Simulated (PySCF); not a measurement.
# revPBE/def2-TZVPP (core potential) run of AgCl (silver chloride)

Aim: the vertical ionisation energy of AgCl (silver chloride) at revPBE/def2-TZVPP (core potential), from 2 runs. Input form: a Python script.

Program for the calculation: PySCF 2.14.0.

1 further run of the same task is left out (set aside as unsound or not needed).

## (1) The structure to begin with

AgCl: 2 atoms, total charge 0, spin state singlet. As SMILES, `[Cl][Ag]`. Geometry: relaxed at PBE0-D4/def2-TZVP.

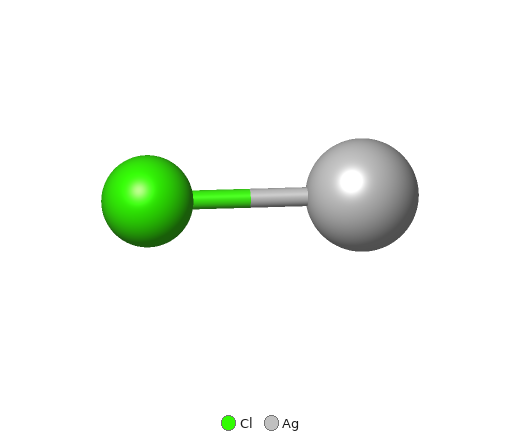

The structure, seen from a chosen angle (chlorine green, silver light grey).

## (2) The energy at revPBE/def2-TZVPP (core potential)

input.py reads:

```python
# [Cl][Ag]
from pyscf import gto, dft

mol = gto.M(
    atom='''
Cl     1.866294    -0.713372     0.927856
Ag    -1.810547     0.599799    -0.920297
''',
    verbose=3,
    unit='bohr',
    max_memory=1860,
    ecp={'Ag': 'def2-svp'},
    charge=0,
    spin=0,
    basis='def2-tzvpp',
)

mf = dft.RKS(mol, xc='revpbe')
mf.conv_tol = 1e-10
mf.grids.level = 5
mf.kernel()
if not mf.converged:
    mf = mf.newton().run(mf.mo_coeff, mf.mo_occ)

e_tot = mf.e_tot
print('E = %.10f Eh' % e_tot)
```

On the command line:

```
$ OMP_NUM_THREADS=1 python input.py
```

The program printed:

```text
converged SCF energy = -607.209280630109
E = -607.2092806301 Eh
```

It took 18 s on 1 thread of Arm Neoverse V1, shared host; peak memory 0.47 GiB.

## (3) The doublet cation

job.py reads:

```python
from pyscf import gto, dft

molecule = gto.Mole()
molecule.atom = 'Cl 0.987600 -0.377500 0.491000; Ag -0.958100 0.317400 -0.487000'
molecule.spin = 1
molecule.max_memory = 1860
molecule.verbose = 4
molecule.charge = 1
molecule.basis = 'def2-tzvpp'
molecule.ecp = {'Ag': 'def2-svp'}
molecule.build()

calc0 = dft.UKS(molecule)
calc0.xc = 'revpbe'
calc0.conv_tol = 1e-10
calc0.grids.level = 5
calc0.kernel()
if not calc0.converged:
    calc0 = calc0.newton().run(calc0.mo_coeff, calc0.mo_occ)

e_final = calc0.e_tot
print('E = %.10f Eh' % e_final)
```

On the command line:

```
$ OMP_NUM_THREADS=1 python job.py
```

The program printed:

```text
PySCF version 2.14.0

[INPUT] num. atoms = 2
[INPUT] num. electrons = 35
[INPUT] charge = 1
[INPUT] spin (= nelec alpha-beta = 2S) = 1
[INPUT] symmetry False subgroup None
[INPUT] Mole.unit = angstrom
[INPUT] Symbol           X                Y                Z      unit          X                Y                Z       unit  Magmom
[INPUT]  1 Cl     0.987600000000  -0.377500000000   0.491000000000 AA    1.866293520620  -0.713371612023   0.927855527161 Bohr   0.0
[INPUT]  2 Ag    -0.958100000000   0.317400000000  -0.487000000000 AA   -1.810546599946   0.599799071937  -0.920296622663 Bohr   0.0

nuclear repulsion = 74.774855629279
number of shells = 30
number of NR pGTOs = 144
number of NR cGTOs = 98
basis = def2-tzvpp
ecp = {'Ag': 'def2-svp'}

******** <class 'pyscf.dft.uks.UKS'> ********
method = UKS
initial guess = minao
damping factor = 0
level_shift factor = 0
DIIS = <class 'pyscf.scf.diis.CDIIS'>
diis_start_cycle = 1
diis_space = 8
diis_damp = 0
SCF conv_tol = 1e-10
SCF conv_tol_grad = None
SCF max_cycles = 50
direct_scf = True
direct_scf_tol = 1e-13
number electrons alpha = 18  beta = 17
XC library pyscf.dft.libxc version 7.0.0
    S. Lehtola, C. Steigemann, M. J.T. Oliveira, and M. A.L. Marques.,  SoftwareX 7, 1–5 (2018)
XC functionals = revpbe
    Y. Zhang and W. Yang.,  Phys. Rev. Lett. 80, 890 (1998)
    J. P. Perdew, K. Burke, and M. Ernzerhof.,  Phys. Rev. Lett. 77, 3865 (1996)
    J. P. Perdew, K. Burke, and M. Ernzerhof.,  Phys. Rev. Lett. 78, 1396 (1997)
radial grids:
    Treutler-Ahlrichs [JCP 102, 346 (1995); DOI:10.1063/1.469408] (M4) radial grids

becke partition: Becke, JCP 88, 2547 (1988); DOI:10.1063/1.454033
pruning grids: <function nwchem_prune>
grids dens level: 5
symmetrized grids: False
atomic radii adjust function: <function treutler_atomic_radii_adjust>
small_rho_cutoff = 0
Set gradient conv threshold to 1e-05
tot grids = 91240
init E= -596.568812228873
[... the frontier-level lines of each cycle are left out ...]



cycle= 1 E= -604.5217810074  delta_E= -7.95  |g|=  2.6  |ddm|= 4.11
cycle= 2 E= -568.49651814005  delta_E=   36  |g|= 6.72  |ddm|= 6.37
cycle= 3 E= -604.783810428934  delta_E= -36.3  |g|= 1.37  |ddm|= 5.97



cycle= 4 E= -604.36804335852  delta_E= 0.416  |g|= 2.44  |ddm|= 3.12
cycle= 5 E= -605.986361264378  delta_E= -1.62  |g|= 1.23  |ddm|= 1.04
cycle= 6 E= -606.602832993815  delta_E= -0.616  |g|= 0.578  |ddm|= 0.631
cycle= 7 E= -606.819037434941  delta_E= -0.216  |g|= 0.245  |ddm|= 0.969
cycle= 8 E= -606.840051286523  delta_E= -0.021  |g|= 0.081  |ddm|= 0.13
cycle= 9 E= -606.843576957756  delta_E= -0.00353  |g|= 0.029  |ddm|= 0.0881
cycle= 10 E= -606.843815238106  delta_E= -0.000238  |g|= 0.0123  |ddm|= 0.0228
cycle= 11 E= -606.843878622083  delta_E= -6.34e-05  |g|= 0.00599  |ddm|= 0.0186
cycle= 12 E= -606.843898700514  delta_E= -2.01e-05  |g|= 0.000938  |ddm|= 0.00565
cycle= 13 E= -606.843899123349  delta_E= -4.23e-07  |g|= 0.000295  |ddm|= 0.000976
cycle= 14 E= -606.843899151469  delta_E= -2.81e-08  |g|= 5.72e-05  |ddm|= 0.000236
cycle= 15 E= -606.84389915233  delta_E= -8.61e-10  |g|= 1.37e-05  |ddm|= 3.81e-05
cycle= 16 E= -606.843899152442  delta_E= -1.12e-10  |g|= 3.5e-06  |ddm|= 1.93e-05
cycle= 17 E= -606.843899152447  delta_E= -4.77e-12  |g|= 6.51e-07  |ddm|= 3.14e-06
Extra cycle  E= -606.843899152445  delta_E= 1.82e-12  |g|= 2.19e-06  |ddm|= 2.94e-06
converged SCF energy = -606.843899152445  <S^2> = 0.75320041  2S+1 = 2.0031979
E = -606.8438991524 Eh
```

Wall time 29 s (1 thread of Arm Neoverse V1, shared host); peak memory 0.47 GiB.

## (4) Summary of results

At revPBE/def2-TZVPP (core potential):

```
                                          quantity          value
                        singlet AgCl: total energy  -607.20928 Eh
                       singlet AgCl: dipole moment         4.94 D
                         singlet AgCl: HOMO energy       -6.26 eV
                         singlet AgCl: LUMO energy       -3.95 eV
                       singlet AgCl: HOMO–LUMO gap        2.31 eV
                      doublet cation: total energy  -606.84390 Eh
doublet cation: HOMO energy (highest over α and β)      -13.92 eV
 doublet cation: LUMO energy (lowest over α and β)      -13.65 eV
                              doublet cation: ⟨S²⟩          0.753
vertical ionisation energy (to the doublet cation)       9.943 eV
```

What this shows: Removing an electron at fixed nuclei costs 9.94 eV (959 kJ/mol). −ε(HOMO) before ionisation, 6.26 eV, is 3.68 eV below this ionisation energy.
